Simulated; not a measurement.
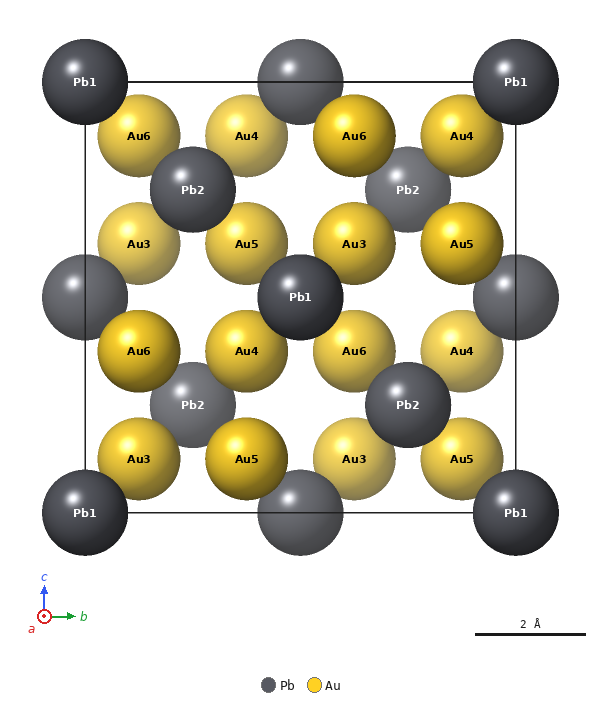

*The structure (spheres-only view of the cell 4 times as large as that of the calculation, set on its symmetry axes, along the a axis; atoms are numbered from 1 in the order of the input). An atom can appear more than once, as a periodic image.*

# PbAu2: band-structure calculation

The run: band-structure calculation of PbAu2 (6 atoms in the cell). Method and program: DFT LDA, scalar-relativistic, plane waves, PAW, no spin polarisation.

The structure derives from an entry of the Crystallography Open Database. Figures and captions count atoms from 1; the log counts them from 0 in places.

**The input**
```yaml
crystal:
  lattice:
    - [0.0, 3.9399201585, 3.9399201585]
    - [3.9399201585, 0.0, 3.9399201585]
    - [3.9399201585, 3.9399201585, 0.0]
  atoms:
    - { symbol: Pb, position: [0.0, 0.0, 0.0] }
    - { symbol: Pb, position: [0.25, 0.25, 0.25] }
    - { symbol: Au, position: [0.625, 0.625, 0.625] }
    - { symbol: Au, position: [0.125, 0.625, 0.625] }
    - { symbol: Au, position: [0.625, 0.625, 0.125] }
    - { symbol: Au, position: [0.625, 0.125, 0.625] }
basis:
  ecutwfc: 420
kpoints:
  mp_grid: { grid: [8, 8, 8] }
  band_path:
    path:
      - [[0.0, 0.0, 0.0], [0.5, 0.0, 0.5], [0.625, 0.25, 0.625]]
      - [[0.375, 0.375, 0.75], [0.0, 0.0, 0.0], [0.5, 0.5, 0.5], [0.5, 0.25, 0.75], [0.5, 0.0, 0.5]]
    npoints: 14
hamiltonian:
  xc: lda
scf:
  occupations: { method: gaussian, width: 0.1 }
  n_extra_bands: 15
output:
  forces: true
  stress: true
  eigenvalues: true
  populations: true
  dos: { projected: true, de: 0.02, nscf_kmesh: { grid: [12, 12, 12] } }
  bader: true
```

Command:
```bash
dft run input.yaml --threads 2 --pin off --max-ram 5120MiB --backend cpu --events-out ev --progress --plain --runs-dir out
```

**What the program printed**
```
scf.n_extra_bands = 15 over 52 filled bands (N_el = 104.0): the run solves 67 bands
Engine: dft, x86_64-unknown-linux-gnu
Pseudopotentials: kind: paw
Pseudopotential: Pb, paw, valence charge 14, recommended cutoff 420 eV (normal), Pb.paw
Pseudopotential: Au, paw, valence charge 19, recommended cutoff 420 eV (normal), Au.paw
Functional definition: SPW92
  exchange = slater_x
  correlation = pw_c
Crystal: 6 atoms, lattice volume = 122.319 Å³
Basis set: ecut = 420 eV, 2421 PW (Γ)
Bands: 67, of which v1, the nominal top of the filled ones, is band 52 counted from 1 (51 counted from 0)
Symmetry: 48 space group operations
Space group: Fd-3m (ITA 227), of the structure as read, at distance tolerance 5.0e-5 Å
k-points: 29 of 512
Non-local potential: Pb, projectors of the file, l = 0: 2, l = 1: 2, l = 2: 2, l = 3: 2
Non-local potential: Au, projectors of the file, l = 0: 3, l = 1: 2, l = 2: 2, l = 3: 1
PAW form: soft (Blöchl's): semilocal exchange-correlation on the pseudo side does not see the compensation charge
PAW frozen core: Pb, regenerated for the run's functional, and the local potential with it (the file was generated under x = pbe(κ = 0.804, μ = 0.2195149727645171), c = pbe(β = 0.06672455060314922))
PAW frozen core: Au, regenerated for the run's functional, and the local potential with it (the file was generated under x = pbe(κ = 0.804, μ = 0.2195149727645171), c = pbe(β = 0.06672455060314922))
PAW one-centre angular grid: Pb, 590 points (default); XC on 64 Gauss nodes
PAW one-centre angular grid: Au, 590 points (default); XC on 64 Gauss nodes
Initial density: superposition of atomic densities (neutral atoms: chi_scale 0, normalization atom), corrected by the library's trained network
Initial wavefunctions: pseudopotential atomic-orbital guess
Functional: x = slater, c = lda
SCF iter   1: F=—  HF=-74664.812882 eV  |F-HF|=—  |Δ(HF+E_count)|=         —  Δρ=5.70e-3  dr2=1.55e-2  ethr=1.77e-3  ⟨swp⟩=6.3  Hψ=7671  notcnv=0  defer=95
preconditioner: auto → Kerker (q_TF=auto, 2.656 Å⁻¹)  [metal: Δε(μ)=0.092 eV  Ē_g=14.032 eV  σ=0.100 eV  W_gap=0.45  n_scr=50 (ndim 8)  ℏωp=28.5 eV  f_vac=0.000  D(μ)=1.31/eV (n_scr^D=8)]
SCF iter   2: F=—  HF=-74664.810909 eV  |F-HF|=—  |Δ(HF+E_count)|=   1.97e-3  Δρ=3.07e-3  dr2=4.50e-3  ethr=1.49e-5  ⟨swp⟩=2.1  Hψ=2740  notcnv=0  defer=107
SCF iter   3: F=—  HF=-74664.809488 eV  |F-HF|=—  |Δ(HF+E_count)|=   1.42e-3  Δρ=2.55e-4  dr2=5.53e-5  ethr=4.33e-6  ⟨swp⟩=2.8  Hψ=3319  notcnv=0  defer=107
SCF iter   4: F=—  HF=-74664.809516 eV  |F-HF|=—  |Δ(HF+E_count)|=   2.75e-5  Δρ=8.59e-5  dr2=6.02e-6  ethr=5.32e-8  ⟨swp⟩=2.0  Hψ=2535  notcnv=0  defer=107
SCF iter   5: F=—  HF=-74664.809516 eV  |F-HF|=—  |Δ(HF+E_count)|=   2.21e-7  Δρ=2.24e-5  dr2=8.28e-7  ethr=5.79e-9  ⟨swp⟩=2.3  Hψ=2765  notcnv=0  defer=107
SCF iter   6: F=-74664.809515 eV  HF=-74664.809516 eV  |F-HF|=2.78e-8  |Δ(HF+E_count)|=   1.08e-7  Δρ=8.85e-6  dr2=8.87e-8  ethr=9.62e-11  ⟨swp⟩=11.0  Hψ=11767  notcnv=0
SCF 1 converged in 6 iterations: F = -74664.809515 eV  dr2 = 8.87e-8
  greatest PAW one-centre occupation: 1.002 electrons in one spin orbital (limit 2), on the Au atom at site 2 (counted from 0), in its partial waves of l = 0
NSCF: frozen V_eff on 86 k-points
NSCF: frozen V_eff on 72 k-points
SCF converged after 6 iterations
Free energy (F): -74664.809515 eV
Harris-Foulkes:  -74664.809516 eV  (|F-HF|=2.78e-8)
Internal energy: -74664.802850 eV  (E = F + TS)
E sigma→0 (E₀):  -74664.806182 eV
Entropy (-TS):   -0.006666 eV (-1.111 meV/atom)
Fermi energy:    16.604478 eV
--- Per-component energies (eV) ---
  E_band       = -1041.405206
  E_kinetic    = 3004.017586
  E_local      = -10292.106733  (includes V_loc(G=0)·N_el)
  E_nonlocal   = 1030.710474
  E_hartree    = 4363.619865
  E_xc         = -1348.705702
  E_vxc        = -1371.671790  (∫ρ·V_xc dr)
  E_paw        = -57897.279861  (= ΣΔE_a)
  E_vpaw       = -2139.611116  (= ΣTr[D̂ρ^β])
  E_aug_tail   = 0.005544  (compensation charges beyond the density's cutoff)
  E_ewald      = -13526.999465
  E_core_change = 1.935443  (= ΣΔE_core)
  E_smearing   = -0.006666  (= −TS)
  E_closure    = -0.000000  (closes the sum)
  Σ components = -74664.809515   (vs F -74664.809515, Δ=0.00e0)
--- Forces (eV/Å), atoms counted from 1 ---
  atom   1  Pb     0.00000000    -0.00000000    -0.00000000
  atom   2  Pb     0.00000000    -0.00000000     0.00000000
  atom   3  Au     0.00000000    -0.00000000    -0.00000000
  atom   4  Au     0.00000000    -0.00000000    -0.00000000
  atom   5  Au     0.00000000    -0.00000000    -0.00000000
  atom   6  Au     0.00000000    -0.00000000     0.00000000
  max |Σ_I F_I| component: 1.16e-17 eV/Å
--- Stress (GPa, compression-positive) ---
        0.000018       0.000000      -0.000000
       -0.000000       0.000018       0.000000
        0.000000       0.000000       0.000018
  P = ⅓ Tr σ = 0.0000 GPa (0.000 kbar)
--- Band table (eV; the first three rows and the last of 29) ---
  k-point 0: bands = ["-88.9426", "-88.9289", "-88.9289", "-88.9289", "-40.4776", "-40.3276", "-40.3276", "-40.3276", "-40.2789", "-40.2789", "-40.1845", "-40.1845", "-40.1845", "-40.1742", "-40.1742", "-40.1742", "-0.1622", "-0.1622", "-0.1622", "-0.1368", "-0.1368", "0.0181", "0.0181", "0.0181", "0.0181", "0.0181", "5.2839", "8.6445", "10.2198", "10.2928", "10.2928", "10.2928", "10.8621", "10.8621", "10.8621", "11.1186", "11.1186", "13.4653", "13.4653", "13.4653", "13.6025", "13.6025", "13.6025", "13.6669", "13.6669", "14.4816", "15.2205", "15.2205", "15.2205", "15.5691", "15.5691", "15.5691", "16.9717", "18.0364", "18.0364", "18.0364", "19.4830", "19.4830", "20.6103", "20.6103", "20.6103", "25.8323", "25.8323", "25.8323", "27.4507", "27.4507", "27.4507"]
  k-point 1: bands = ["-88.9422", "-88.9293", "-88.9289", "-88.9289", "-40.4709", "-40.3261", "-40.3247", "-40.3247", "-40.2773", "-40.2773", "-40.1881", "-40.1881", "-40.1845", "-40.1826", "-40.1752", "-40.1752", "-0.1687", "-0.1687", "-0.1591", "-0.1286", "-0.1286", "0.0046", "0.0046", "0.0135", "0.0299", "0.0299", "5.4065", "8.7206", "9.6339", "10.3566", "10.3626", "10.3626", "10.9372", "10.9372", "11.1612", "11.1612", "11.4561", "13.2899", "13.3790", "13.3790", "13.4584", "13.5381", "13.5381", "13.6031", "13.6031", "13.8621", "14.7804", "14.7804", "15.2205", "15.8414", "15.9059", "15.9059", "16.6034", "17.8288", "17.8288", "18.7285", "19.4133", "19.4133", "21.3674", "21.3674", "21.3882", "25.0927", "25.6791", "25.6791", "27.2428", "27.2428", "27.6312"]
  k-point 2: bands = ["-88.9412", "-88.9303", "-88.9289", "-88.9289", "-40.4535", "-40.3207", "-40.3177", "-40.3177", "-40.2714", "-40.2714", "-40.2061", "-40.1999", "-40.1999", "-40.1845", "-40.1764", "-40.1764", "-0.1755", "-0.1755", "-0.1543", "-0.1184", "-0.1184", "-0.0065", "-0.0065", "0.0048", "0.0373", "0.0373", "5.7635", "8.8038", "9.0130", "10.4034", "10.5380", "10.5380", "11.1147", "11.1147", "11.3524", "11.3524", "12.2245", "12.4409", "12.9897", "12.9897", "13.3230", "13.3842", "13.3842", "13.4417", "13.5820", "13.5820", "14.2100", "14.2100", "15.2043", "15.2204", "15.9374", "15.9374", "16.9553", "17.7809", "17.7809", "19.6761", "19.6761", "20.2014", "22.5928", "22.7230", "22.7230", "23.9662", "24.8079", "24.8079", "27.5256", "27.5256", "28.1613"]
  k-point 28: bands = ["-88.9357", "-88.9357", "-88.9289", "-88.9289", "-40.3676", "-40.3676", "-40.2848", "-40.2848", "-40.2527", "-40.2527", "-40.2436", "-40.2436", "-40.2036", "-40.2036", "-40.1967", "-40.1967", "-0.1995", "-0.1995", "-0.0966", "-0.0966", "-0.0676", "-0.0676", "-0.0427", "-0.0427", "0.0637", "0.0637", "7.5078", "7.5078", "9.7733", "9.7733", "11.1538", "11.1538", "11.2666", "11.2666", "11.5409", "11.5409", "12.0607", "12.0607", "12.1726", "12.1726", "12.7313", "12.7313", "12.9218", "12.9218", "13.4384", "13.4384", "13.8353", "13.8353", "14.0724", "14.0724", "16.4212", "16.4212", "17.2740", "17.2740", "21.1490", "21.1490", "21.4869", "21.4869", "22.6545", "22.6545", "24.1172", "24.1172", "25.8110", "25.8110", "27.1074", "27.1074", "28.2346"]
--- Löwdin populations: 6 sites ---
  site symbol       q [e]
     0     Pb     14.2715
     1     Pb     14.2715
     2     Au     18.7122
     3     Au     18.7122
     4     Au     18.7122
     5     Au     18.7122
  spilling = 0.005846 (of n_electrons = 104.000000)
--- Bader charges: 6 sites ---
  site symbol  charge [e]  shift [e]
     0     Pb      0.5740     0.0000
     1     Pb      0.5740     0.0000
     2     Au     -0.2870     0.0000
     3     Au     -0.2870     0.0000
     4     Au     -0.2870     0.0000
     5     Au     -0.2870     0.0000
  estimated error of the sums over rays = 7.1e-4 e
```

**File bader_charges.tsv**
```
# site	symbol	x_ang	y_ang	z_ang	partial_charge_e	electrons	volume_ang3	relative_density_drop	shared_charge_e	partial_wave_shift_e
# quadrature_error_electrons = 7.1e-4
0	Pb	0.0000	0.0000	0.0000	0.57400	81.42600	22.07	-	0.57400	0.00000
1	Pb	1.9700	1.9700	1.9700	0.57401	81.42599	22.07	-	0.57401	0.00000
2	Au	4.9249	4.9249	4.9249	-0.28700	79.28700	19.54	-	-0.28700	0.00000
3	Au	4.9249	2.9549	2.9549	-0.28700	79.28700	19.54	-	-0.28700	0.00000
4	Au	2.9549	2.9549	4.9249	-0.28700	79.28700	19.54	-	-0.28700	0.00000
5	Au	2.9549	4.9249	2.9549	-0.28700	79.28700	19.54	-	-0.28700	0.00000
```

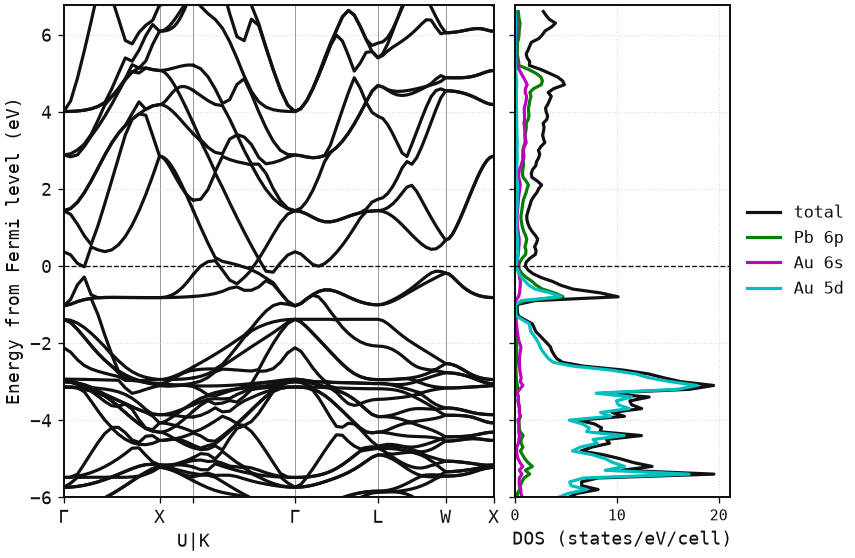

*Band structure along Γ–X–U|K–Γ–L–W–X and density of states (projected on Löwdin-orthogonalised atomic shells), with energies from the Fermi level.*

Bands cross the Fermi level: a metal at this level of theory.

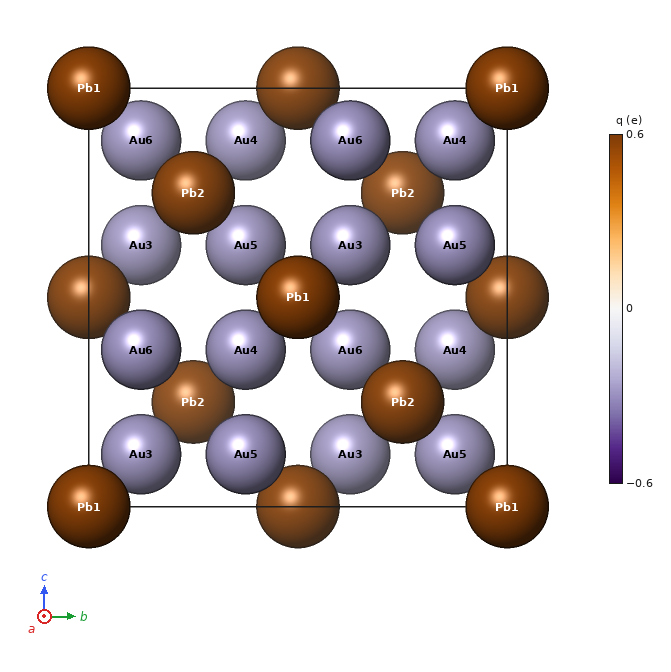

*Bader charges, as the colour of each atom (spheres-only view of the cell 4 times as large as that of the calculation, set on its symmetry axes, along the a axis; atoms are numbered from 1 in the order of the input).*

By element: Pb +0.57 and Au −0.29 e.

**Key numbers**

- outcome: converged
- space group (tolerance 0.01 Å): Fd-3m (227)
- electrons treated: 104
- free energy: −74664.8095 eV
- Fermi energy: 16.604 eV
- gap on the k-point mesh: none (metallic)
- pressure: 0.00 GPa
- largest force (length of the vector): under 0.001 eV/Å
- hardware: 2 threads of Intel Xeon @ 2.50GHz (Skylake/Cascade Lake), 189 GiB of memory available, shared host
- wall time: 72 s (CPU time 2.3 min)
- peak memory: 0.69 GiB

**Notes**

Spin–orbit coupling is left out, which matters for Au and Pb.
